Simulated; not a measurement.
# Heat capacity of NbC from its phonons

Niobocarbide (NbC), cubic, space group Fm3̄m (No. 225); a = 4.450 Å. The phonons behind the curve were computed with PBEsol by linear response on a 4 × 4 × 4 mesh of wavevectors, at the computed lattice constants.

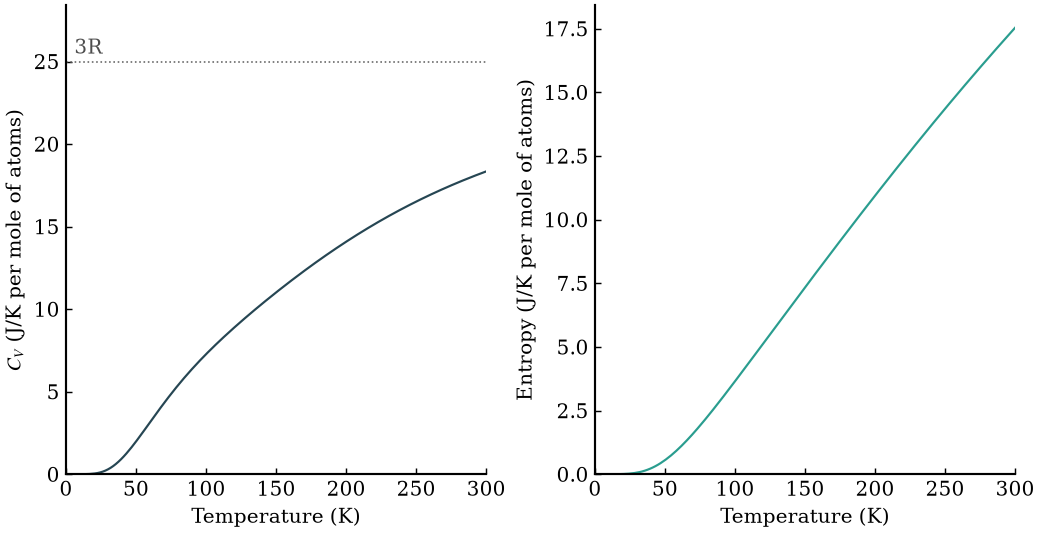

At 300 K the heat capacity is 18.3 J/K per mole of atoms, 74 % of the classical 3R = 24.9. It passes half of the classical value at 173 K. The highest phonon frequency is 656 cm⁻¹, which corresponds to 944 K: far below that temperature the stiffest modes are hardly excited. The vibrational entropy at 300 K is 17.5 J/K per mole of atoms. All of this is harmonic, at constant volume.

Run time: 4.7 min on 4 threads of Intel Xeon Platinum 8488C (Sapphire Rapids), shared host (DFPT phonons, PBEsol, NbC, 2 atoms, k-mesh 16×16×16, cutoff 420 eV, q-mesh 4×4×4).
